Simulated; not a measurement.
**AsHF (quartet): PBE, BLYP, r2SCAN, B97M-V, PBE0, B3LYP over vertical spin and charge gaps, def2-QZVPP**

Aim: run AsHF (quartet) with these functionals over vertical spin and charge gaps, and hold them against the top wave-function level at the same points.

Program: an electronic-structure code, Gaussian basis. Level of theory: def2-QZVPP, all electrons in the functionals. These are calculated values, not measurements.

Plan: PBE, BLYP, r2SCAN, B97M-V, PBE0, B3LYP, at charge 0, quartet; charge 0, doublet; charge 0, sextet; charge 1, triplet; charge 1, quintet.

10 further runs of the same task are left out: 10 set aside as unsound or not needed.

## Step 1: The geometry

The geometry is a PBE0/def2-TZVP stationary point (not a proven minimum). No spin-orbit coupling is included. The filled d shell of As may be among the frozen orbitals whatever the setting's name suggests; the logs give the count.

3 atoms, charge 0, spin multiplicity 4.

Atoms are counted from 1 here; the program's logs count them from 0.

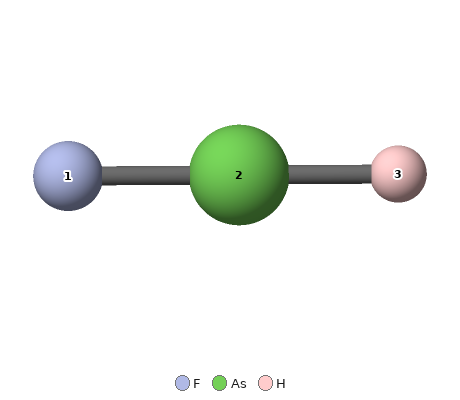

The structure; fluorine light blue, arsenic green, hydrogen pink; atoms are numbered from 1 in the order of the file.

Coordinates:

```xyz
3

F     0.00000    0.00000    1.75870
As    0.00000    0.00000   -0.04160
H     0.00000    0.00000   -1.71710
```

No dispersion term is added; B97M-V holds VV10 nonlocal correlation. B3LYP takes the VWN-RPA correlation.

The geometry shown and the zero of energy belong to the point charge 0, quartet. The yardstick, RCCSD(T), and other wave-function levels (R restricted, U unrestricted, valence and pair active spaces) come from earlier runs.

## Step 2: PBE, charge 0, quartet

in.yaml reads:

```yaml
crystal:
  periodic: [false, false, false]
  atoms:
    - {symbol: F, position_ang: [0.000000, 0.000000, 1.758700]}
    - {symbol: As, position_ang: [0.000000, 0.000000, -0.041600]}
    - {symbol: H, position_ang: [0.000000, 0.000000, -1.717100]}
basis:
  gaussian: {orbitals: "def2-QZVPP.json"}
magnetization: {spin_polarized: true, initial_magnetization: 3}
hamiltonian: {xc: {name: PBE}}
output: {orbitals: {seedname: orbitals}}
```

Launch:

```console
dft run in.yaml --threads 1 --pin off --events-out ev --progress --plain --max-ram 2393MiB
```

Standard output, shortened:

```text
Functional definition: PBE
  name "PBE"
  cite "Perdew, Burke & Ernzerhof, Phys. Rev. Lett. 77, 3865 (1996) doi:10.1103/PhysRevLett.77.3865"
  parent pbe
[...]
740 factors; their error is unknown
[...]
mean field -63562.47400998 eV, -2335.8778356745 hartree, gradient 2.4e-5 eV, S^2 3.753365; 0 other end points of the search recorded, 0 dependent functions left out
reference -63562.47404703 eV, -2335.8778370359 hartree; 23, 20 occupied and 153, 156 virtual orbitals, 740 factors
Total energy: -63562.47404703 eV, -2335.8778370359 hartree
```

Run time: 4 s. Hardware: 1 thread of Arm Neoverse V2, shared host.

From the report: ⟨S²⟩ of the determinant 3.753 (pure quartet: 3.75).

## Step 3: PBE, charge 0, doublet

Edit in.yaml of step 2 so:

```diff
@@ -8,3 +8,3 @@
   gaussian: {orbitals: "def2-QZVPP.json"}
-magnetization: {spin_polarized: true, initial_magnetization: 3}
+magnetization: {spin_polarized: true, initial_magnetization: 1}
 hamiltonian: {xc: {name: PBE}}
```

Launched as before.

Standard output, shortened:

```text
Functional definition: PBE
  name "PBE"
  cite "Perdew, Burke & Ernzerhof, Phys. Rev. Lett. 77, 3865 (1996) doi:10.1103/PhysRevLett.77.3865"
  parent pbe
[...]
740 factors; their error is unknown
[...]
mean field -63562.00643658 eV, -2335.8606526690 hartree, gradient 5.7e-6 eV, S^2 1.518352; 18 other end points of the search recorded, 0 dependent functions left out
reference -63562.00647021 eV, -2335.8606539048 hartree; 22, 21 occupied and 154, 155 virtual orbitals, 740 factors
Total energy: -63562.00647021 eV, -2335.8606539048 hartree
```

It took 53 s on 1 thread of Arm Neoverse V2, shared host; peak memory 0.36 GiB.

From the report: ⟨S²⟩ of the determinant 1.518 (pure doublet: 0.75). The determinant is far from a pure spin state, so its energy mixes those of several spin states (harmless only where they are near-degenerate, as at dissociation).

From charge 0, quartet: +45.1 kJ/mol.

## Step 4: PBE, charge 0, sextet

Edit in.yaml of step 3 so:

```diff
@@ -8,3 +8,3 @@
   gaussian: {orbitals: "def2-QZVPP.json"}
-magnetization: {spin_polarized: true, initial_magnetization: 1}
+magnetization: {spin_polarized: true, initial_magnetization: 5}
 hamiltonian: {xc: {name: PBE}}
```

Launched as before.

Standard output, shortened:

```text
Functional definition: PBE
  name "PBE"
  cite "Perdew, Burke & Ernzerhof, Phys. Rev. Lett. 77, 3865 (1996) doi:10.1103/PhysRevLett.77.3865"
  parent pbe
[...]
740 factors; their error is unknown
[...]
mean field -63551.74425723 eV, -2335.4835245338 hartree, gradient 2.8e-5 eV, S^2 8.752363; 10 other end points of the search recorded, 0 dependent functions left out
reference -63551.74429253 eV, -2335.4835258312 hartree; 24, 19 occupied and 152, 157 virtual orbitals, 740 factors
Total energy: -63551.74429253 eV, -2335.4835258312 hartree
```

It took 26 s on 1 thread of Arm Neoverse V2, shared host; peak memory 0.31 GiB.

From the report: ⟨S²⟩ of the determinant 8.752 (pure sextet: 8.75).

From charge 0, quartet: +1035.3 kJ/mol.

## Step 5: PBE, charge 1, triplet

Edit in.yaml of step 4 so:

```diff
@@ -8,3 +8,4 @@
   gaussian: {orbitals: "def2-QZVPP.json"}
-magnetization: {spin_polarized: true, initial_magnetization: 5}
+total_charge: 1
+magnetization: {spin_polarized: true, initial_magnetization: 2}
 hamiltonian: {xc: {name: PBE}}
```

The command is unchanged.

Standard output, shortened:

```text
Functional definition: PBE
  name "PBE"
  cite "Perdew, Burke & Ernzerhof, Phys. Rev. Lett. 77, 3865 (1996) doi:10.1103/PhysRevLett.77.3865"
  parent pbe
[...]
740 factors; their error is unknown
[...]
mean field -63552.79670244 eV, -2335.5222011820 hartree, gradient 2.0e-5 eV, S^2 2.006326; 4 other end points of the search recorded, 0 dependent functions left out
reference -63552.79674087 eV, -2335.5222025940 hartree; 22, 20 occupied and 154, 156 virtual orbitals, 740 factors
Total energy: -63552.79674087 eV, -2335.5222025940 hartree
```

Wall time 13 s (1 thread of Arm Neoverse V2, shared host); peak memory 0.29 GiB.

From the report: ⟨S²⟩ of the determinant 2.006 (pure triplet: 2.00).

From charge 0, quartet: +933.7 kJ/mol.

## Step 6: PBE, charge 1, quintet

Edit in.yaml of step 5 so:

```diff
@@ -9,3 +9,3 @@
 total_charge: 1
-magnetization: {spin_polarized: true, initial_magnetization: 2}
+magnetization: {spin_polarized: true, initial_magnetization: 4}
 hamiltonian: {xc: {name: PBE}}
```

Same command.

Standard output, shortened:

```text
Functional definition: PBE
  name "PBE"
  cite "Perdew, Burke & Ernzerhof, Phys. Rev. Lett. 77, 3865 (1996) doi:10.1103/PhysRevLett.77.3865"
  parent pbe
[...]
740 factors; their error is unknown
[...]
mean field -63548.01844644 eV, -2335.3466035127 hartree, gradient 3.4e-5 eV, S^2 6.003216; 9 other end points of the search recorded, 0 dependent functions left out
reference -63548.01848664 eV, -2335.3466049900 hartree; 23, 19 occupied and 153, 157 virtual orbitals, 740 factors
Total energy: -63548.01848664 eV, -2335.3466049900 hartree
```

Run time: 20 s. Hardware: 1 thread of Arm Neoverse V2, shared host; peak memory 0.29 GiB.

From the report: ⟨S²⟩ of the determinant 6.003 (pure quintet: 6.00).

From charge 0, quartet: +1394.7 kJ/mol.

## Step 7: BLYP, charge 0, quartet

Edit in.yaml of step 6 so:

```diff
@@ -8,5 +8,3 @@
   gaussian: {orbitals: "def2-QZVPP.json"}
-total_charge: 1
-magnetization: {spin_polarized: true, initial_magnetization: 4}
-hamiltonian: {xc: {name: PBE}}
-output: {orbitals: {seedname: orbitals}}
+magnetization: {spin_polarized: true, initial_magnetization: 3}
+hamiltonian: {xc: {name: BLYP}}
```

The command is unchanged.

Standard output, shortened:

```text
Functional definition: BLYP
  name "BLYP"
  cite "Becke, Phys. Rev. A 38, 3098 (1988) doi:10.1103/PhysRevA.38.3098"
  cite "Lee, Yang & Parr, Phys. Rev. B 37, 785 (1988) doi:10.1103/PhysRevB.37.785"
[...]
740 factors; their error is unknown
[...]
mean field -63575.35691161 eV, -2336.3512735771 hartree, gradient 1.8e-5 eV, S^2 3.753428; 0 other end points of the search recorded, 0 dependent functions left out
reference -63575.35717297 eV, -2336.3512831819 hartree; 23, 20 occupied and 153, 156 virtual orbitals, 740 factors
Total energy: -63575.35717297 eV, -2336.3512831819 hartree
```

Wall time 3.7 s (1 thread of Arm Neoverse V2, shared host).

From the report: ⟨S²⟩ of the determinant 3.753 (pure quartet: 3.75).

## Step 8: BLYP, charge 0, doublet

Edit in.yaml of step 7 so:

```diff
@@ -8,3 +8,3 @@
   gaussian: {orbitals: "def2-QZVPP.json"}
-magnetization: {spin_polarized: true, initial_magnetization: 3}
+magnetization: {spin_polarized: true, initial_magnetization: 1}
 hamiltonian: {xc: {name: BLYP}}
```

The command is unchanged.

Standard output, shortened:

```text
Functional definition: BLYP
  name "BLYP"
  cite "Becke, Phys. Rev. A 38, 3098 (1988) doi:10.1103/PhysRevA.38.3098"
  cite "Lee, Yang & Parr, Phys. Rev. B 37, 785 (1988) doi:10.1103/PhysRevB.37.785"
[...]
740 factors; their error is unknown
[...]
mean field -63575.03374089 eV, -2336.3393972720 hartree, gradient 6.6e-6 eV, S^2 1.457730; 19 other end points of the search recorded, 0 dependent functions left out
reference -63575.03399630 eV, -2336.3394066583 hartree; 22, 21 occupied and 154, 155 virtual orbitals, 740 factors
Total energy: -63575.03399630 eV, -2336.3394066583 hartree
```

Wall time 50 s (1 thread of Arm Neoverse V2, shared host); peak memory 0.35 GiB.

From the report: ⟨S²⟩ of the determinant 1.458 (pure doublet: 0.75). The determinant is far from a pure spin state, so its energy mixes those of several spin states (harmless only where they are near-degenerate, as at dissociation).

From charge 0, quartet: +31.2 kJ/mol.

## Step 9: BLYP, charge 0, sextet

Edit in.yaml of step 8 so:

```diff
@@ -8,3 +8,3 @@
   gaussian: {orbitals: "def2-QZVPP.json"}
-magnetization: {spin_polarized: true, initial_magnetization: 1}
+magnetization: {spin_polarized: true, initial_magnetization: 5}
 hamiltonian: {xc: {name: BLYP}}
```

Same command.

Standard output, shortened:

```text
Functional definition: BLYP
  name "BLYP"
  cite "Becke, Phys. Rev. A 38, 3098 (1988) doi:10.1103/PhysRevA.38.3098"
  cite "Lee, Yang & Parr, Phys. Rev. B 37, 785 (1988) doi:10.1103/PhysRevB.37.785"
[...]
740 factors; their error is unknown
[...]
mean field -63564.44175410 eV, -2335.9501489370 hartree, gradient 2.9e-5 eV, S^2 8.752617; 12 other end points of the search recorded, 0 dependent functions left out
reference -63564.44201204 eV, -2335.9501584162 hartree; 24, 19 occupied and 152, 157 virtual orbitals, 740 factors
Total energy: -63564.44201204 eV, -2335.9501584162 hartree
```

It took 28 s on 1 thread of Arm Neoverse V2, shared host; peak memory 0.31 GiB.

From the report: ⟨S²⟩ of the determinant 8.753 (pure sextet: 8.75).

From charge 0, quartet: +1053.2 kJ/mol.

## Step 10: BLYP, charge 1, triplet

Edit in.yaml of step 9 so:

```diff
@@ -8,3 +8,4 @@
   gaussian: {orbitals: "def2-QZVPP.json"}
-magnetization: {spin_polarized: true, initial_magnetization: 5}
+total_charge: 1
+magnetization: {spin_polarized: true, initial_magnetization: 2}
 hamiltonian: {xc: {name: BLYP}}
```

The command is unchanged.

Standard output, shortened:

```text
Functional definition: BLYP
  name "BLYP"
  cite "Becke, Phys. Rev. A 38, 3098 (1988) doi:10.1103/PhysRevA.38.3098"
  cite "Lee, Yang & Parr, Phys. Rev. B 37, 785 (1988) doi:10.1103/PhysRevB.37.785"
[...]
740 factors; their error is unknown
[...]
mean field -63565.91118386 eV, -2336.0041494847 hartree, gradient 3.0e-5 eV, S^2 2.005029; 5 other end points of the search recorded, 0 dependent functions left out
reference -63565.91144659 eV, -2336.0041591399 hartree; 22, 20 occupied and 154, 156 virtual orbitals, 740 factors
Total energy: -63565.91144659 eV, -2336.0041591399 hartree
```

It took 17 s on 1 thread of Arm Neoverse V2, shared host; peak memory 0.28 GiB.

From the report: ⟨S²⟩ of the determinant 2.005 (pure triplet: 2.00).

From charge 0, quartet: +911.4 kJ/mol.

## Step 11: BLYP, charge 1, quintet

Edit in.yaml of step 10 so:

```diff
@@ -9,3 +9,3 @@
 total_charge: 1
-magnetization: {spin_polarized: true, initial_magnetization: 2}
+magnetization: {spin_polarized: true, initial_magnetization: 4}
 hamiltonian: {xc: {name: BLYP}}
```

The command is unchanged.

Standard output, shortened:

```text
Functional definition: BLYP
  name "BLYP"
  cite "Becke, Phys. Rev. A 38, 3098 (1988) doi:10.1103/PhysRevA.38.3098"
  cite "Lee, Yang & Parr, Phys. Rev. B 37, 785 (1988) doi:10.1103/PhysRevB.37.785"
[...]
740 factors; their error is unknown
[...]
mean field -63560.93552007 eV, -2335.8212972133 hartree, gradient 3.0e-5 eV, S^2 6.003326; 9 other end points of the search recorded, 0 dependent functions left out
reference -63560.93578529 eV, -2335.8213069596 hartree; 23, 19 occupied and 153, 157 virtual orbitals, 740 factors
Total energy: -63560.93578529 eV, -2335.8213069596 hartree
```

It took 21 s on 1 thread of Arm Neoverse V2, shared host; peak memory 0.28 GiB.

From the report: ⟨S²⟩ of the determinant 6.003 (pure quintet: 6.00).

From charge 0, quartet: +1391.5 kJ/mol.

## Step 12: r2SCAN, charge 0, quartet

Edit in.yaml of step 11 so:

```diff
@@ -8,4 +8,3 @@
   gaussian: {orbitals: "def2-QZVPP.json"}
-total_charge: 1
-magnetization: {spin_polarized: true, initial_magnetization: 4}
-hamiltonian: {xc: {name: BLYP}}
+magnetization: {spin_polarized: true, initial_magnetization: 3}
+hamiltonian: {xc: {name: r2SCAN}}
```

Launched as before.

Standard output, shortened:

```text
Functional definition: r2SCAN
  name "r2SCAN"
  cite "Furness, Kaplan, Ning, Perdew & Sun, J. Phys. Chem. Lett. 11, 8208 (2020) doi:10.1021/acs.jpclett.0c02405"
  cite "Furness, Kaplan, Ning, Perdew & Sun, J. Phys. Chem. Lett. 11, 9248 (2020) doi:10.1021/acs.jpclett.0c03077"
  parent r2scan
[...]
740 factors; their error is unknown
[...]
mean field -63572.79374356 eV, -2336.2570788887 hartree, gradient 4.1e-5 eV, S^2 3.759284; 0 other end points of the search recorded, 0 dependent functions left out
reference -63572.79375715 eV, -2336.2570793880 hartree; 23, 20 occupied and 153, 156 virtual orbitals, 740 factors
Total energy: -63572.79375715 eV, -2336.2570793880 hartree
```

It took 11 s on 1 thread of Arm Neoverse V2, shared host.

From the report: ⟨S²⟩ of the determinant 3.759 (pure quartet: 3.75).

## Step 13: r2SCAN, charge 0, doublet

Edit in.yaml of step 12 so:

```diff
@@ -8,3 +8,3 @@
   gaussian: {orbitals: "def2-QZVPP.json"}
-magnetization: {spin_polarized: true, initial_magnetization: 3}
+magnetization: {spin_polarized: true, initial_magnetization: 1}
 hamiltonian: {xc: {name: r2SCAN}}
```

The command is unchanged.

Standard output, shortened:

```text
Functional definition: r2SCAN
  name "r2SCAN"
  cite "Furness, Kaplan, Ning, Perdew & Sun, J. Phys. Chem. Lett. 11, 8208 (2020) doi:10.1021/acs.jpclett.0c02405"
  cite "Furness, Kaplan, Ning, Perdew & Sun, J. Phys. Chem. Lett. 11, 9248 (2020) doi:10.1021/acs.jpclett.0c03077"
  parent r2scan
[...]
740 factors; their error is unknown
[...]
mean field -63572.14421776 eV, -2336.2332092555 hartree, gradient 5.0e-7 eV, S^2 1.769828; 14 other end points of the search recorded, 0 dependent functions left out
reference -63572.14423108 eV, -2336.2332097451 hartree; 22, 21 occupied and 154, 155 virtual orbitals, 740 factors
Total energy: -63572.14423108 eV, -2336.2332097451 hartree
```

Wall time 84 s (1 thread of Arm Neoverse V2, shared host); peak memory 0.38 GiB.

From the report: ⟨S²⟩ of the determinant 1.770 (pure doublet: 0.75). The determinant is far from a pure spin state, so its energy mixes those of several spin states (harmless only where they are near-degenerate, as at dissociation).

From charge 0, quartet: +62.7 kJ/mol.

## Step 14: r2SCAN, charge 0, sextet

Edit in.yaml of step 13 so:

```diff
@@ -8,3 +8,3 @@
   gaussian: {orbitals: "def2-QZVPP.json"}
-magnetization: {spin_polarized: true, initial_magnetization: 1}
+magnetization: {spin_polarized: true, initial_magnetization: 5}
 hamiltonian: {xc: {name: r2SCAN}}
```

Launched as before.

Standard output, shortened:

```text
Functional definition: r2SCAN
  name "r2SCAN"
  cite "Furness, Kaplan, Ning, Perdew & Sun, J. Phys. Chem. Lett. 11, 8208 (2020) doi:10.1021/acs.jpclett.0c02405"
  cite "Furness, Kaplan, Ning, Perdew & Sun, J. Phys. Chem. Lett. 11, 9248 (2020) doi:10.1021/acs.jpclett.0c03077"
  parent r2scan
[...]
740 factors; their error is unknown
[...]
mean field -63561.94539717 eV, -2335.8584095118 hartree, gradient 1.6e-5 eV, S^2 8.755022; 11 other end points of the search recorded, 0 dependent functions left out
reference -63561.94541040 eV, -2335.8584099982 hartree; 24, 19 occupied and 152, 157 virtual orbitals, 740 factors
Total energy: -63561.94541040 eV, -2335.8584099982 hartree
```

It took 50 s on 1 thread of Arm Neoverse V2, shared host; peak memory 0.35 GiB.

From the report: ⟨S²⟩ of the determinant 8.755 (pure sextet: 8.75).

From charge 0, quartet: +1046.7 kJ/mol.

## Step 15: r2SCAN, charge 1, triplet

Edit in.yaml of step 14 so:

```diff
@@ -8,3 +8,4 @@
   gaussian: {orbitals: "def2-QZVPP.json"}
-magnetization: {spin_polarized: true, initial_magnetization: 5}
+total_charge: 1
+magnetization: {spin_polarized: true, initial_magnetization: 2}
 hamiltonian: {xc: {name: r2SCAN}}
```

Same command.

Standard output, shortened:

```text
Functional definition: r2SCAN
  name "r2SCAN"
  cite "Furness, Kaplan, Ning, Perdew & Sun, J. Phys. Chem. Lett. 11, 8208 (2020) doi:10.1021/acs.jpclett.0c02405"
  cite "Furness, Kaplan, Ning, Perdew & Sun, J. Phys. Chem. Lett. 11, 9248 (2020) doi:10.1021/acs.jpclett.0c03077"
  parent r2scan
[...]
740 factors; their error is unknown
[...]
mean field -63562.80943804 eV, -2335.8901624283 hartree, gradient 3.7e-5 eV, S^2 2.013850; 5 other end points of the search recorded, 0 dependent functions left out
reference -63562.80945113 eV, -2335.8901629093 hartree; 22, 20 occupied and 154, 156 virtual orbitals, 740 factors
Total energy: -63562.80945113 eV, -2335.8901629093 hartree
```

Run time: 31 s. Hardware: 1 thread of Arm Neoverse V2, shared host; peak memory 0.31 GiB.

From the report: ⟨S²⟩ of the determinant 2.014 (pure triplet: 2.00).

From charge 0, quartet: +963.3 kJ/mol.

## Step 16: r2SCAN, charge 1, quintet

Edit in.yaml of step 15 so:

```diff
@@ -9,3 +9,3 @@
 total_charge: 1
-magnetization: {spin_polarized: true, initial_magnetization: 2}
+magnetization: {spin_polarized: true, initial_magnetization: 4}
 hamiltonian: {xc: {name: r2SCAN}}
```

Same command.

Standard output, shortened:

```text
Functional definition: r2SCAN
  name "r2SCAN"
  cite "Furness, Kaplan, Ning, Perdew & Sun, J. Phys. Chem. Lett. 11, 8208 (2020) doi:10.1021/acs.jpclett.0c02405"
  cite "Furness, Kaplan, Ning, Perdew & Sun, J. Phys. Chem. Lett. 11, 9248 (2020) doi:10.1021/acs.jpclett.0c03077"
  parent r2scan
[...]
740 factors; their error is unknown
[...]
mean field -63558.48925647 eV, -2335.7313986840 hartree, gradient 3.6e-6 eV, S^2 6.010312; 5 other end points of the search recorded, 0 dependent functions left out
reference -63558.48927061 eV, -2335.7313992037 hartree; 23, 19 occupied and 153, 157 virtual orbitals, 740 factors
Total energy: -63558.48927061 eV, -2335.7313992037 hartree
```

Run time: 45 s. Hardware: 1 thread of Arm Neoverse V2, shared host; peak memory 0.34 GiB.

From the report: ⟨S²⟩ of the determinant 6.010 (pure quintet: 6.00).

From charge 0, quartet: +1380.2 kJ/mol.

## Step 17: B97M-V, charge 0, quartet

Edit in.yaml of step 16 so:

```diff
@@ -8,4 +8,3 @@
   gaussian: {orbitals: "def2-QZVPP.json"}
-total_charge: 1
-magnetization: {spin_polarized: true, initial_magnetization: 4}
-hamiltonian: {xc: {name: r2SCAN}}
+magnetization: {spin_polarized: true, initial_magnetization: 3}
+hamiltonian: {xc: {name: B97M-V}}
```

The command is unchanged.

Standard output, shortened:

```text
Functional definition: B97M-V
  name "B97M-V"
  cite "Mardirossian & Head-Gordon, J. Chem. Phys. 142, 074111 (2015) doi:10.1063/1.4907719"
  cite "Becke, J. Chem. Phys. 107, 8554 (1997) doi:10.1063/1.475007"
  cite "Vydrov & Van Voorhis, J. Chem. Phys. 133, 244103 (2010) doi:10.1063/1.3521275"
  # Of w^i u^j: cxij and so on, Table III.
[...]
  gx(w, u) = cx00 + cx01*u + cx02*u^2 + (cx10 + cx11*u)*w
[...]
  gos(w, u) = cos00 + cos01*u + cos03*u^3 + cos10*w + cos32*w^3*u^2
[...]
      + integral(e_c_pw_mod_opposite_spin*gos(b97_w_opposite, b97_u_opposite)) + vv10(b, c)
740 factors; their error is unknown
[...]
mean field -63561.63527659 eV, -2335.8470127910 hartree, gradient 3.9e-5 eV, S^2 3.755206; 0 other end points of the search recorded, 0 dependent functions left out
reference -63561.63533058 eV, -2335.8470147749 hartree; 23, 20 occupied and 153, 156 virtual orbitals, 740 factors
Total energy: -63561.63533058 eV, -2335.8470147749 hartree
```

Wall time 18 s (1 thread of Arm Neoverse V2, shared host); peak memory 0.25 GiB.

From the report: ⟨S²⟩ of the determinant 3.755 (pure quartet: 3.75).

## Step 18: B97M-V, charge 0, doublet

Edit in.yaml of step 17 so:

```diff
@@ -8,3 +8,3 @@
   gaussian: {orbitals: "def2-QZVPP.json"}
-magnetization: {spin_polarized: true, initial_magnetization: 3}
+magnetization: {spin_polarized: true, initial_magnetization: 1}
 hamiltonian: {xc: {name: B97M-V}}
```

The command is unchanged.

Standard output, shortened:

```text
Functional definition: B97M-V
  name "B97M-V"
  cite "Mardirossian & Head-Gordon, J. Chem. Phys. 142, 074111 (2015) doi:10.1063/1.4907719"
  cite "Becke, J. Chem. Phys. 107, 8554 (1997) doi:10.1063/1.475007"
  cite "Vydrov & Van Voorhis, J. Chem. Phys. 133, 244103 (2010) doi:10.1063/1.3521275"
  # Of w^i u^j: cxij and so on, Table III.
[...]
  gx(w, u) = cx00 + cx01*u + cx02*u^2 + (cx10 + cx11*u)*w
[...]
  gos(w, u) = cos00 + cos01*u + cos03*u^3 + cos10*w + cos32*w^3*u^2
[...]
      + integral(e_c_pw_mod_opposite_spin*gos(b97_w_opposite, b97_u_opposite)) + vv10(b, c)
740 factors; their error is unknown
[...]
mean field -63561.08332355 eV, -2335.8267288909 hartree, gradient 1.3e-5 eV, S^2 1.488986; 18 other end points of the search recorded, 0 dependent functions left out
reference -63561.08337309 eV, -2335.8267307113 hartree; 22, 21 occupied and 154, 155 virtual orbitals, 740 factors
Total energy: -63561.08337309 eV, -2335.8267307113 hartree
```

Run time: 3.2 min. Hardware: 1 thread of Arm Neoverse V2, shared host; peak memory 0.45 GiB.

From the report: ⟨S²⟩ of the determinant 1.489 (pure doublet: 0.75). The determinant is far from a pure spin state, so its energy mixes those of several spin states (harmless only where they are near-degenerate, as at dissociation).

From charge 0, quartet: +53.3 kJ/mol.

(Part 1 of 2 ends here.)
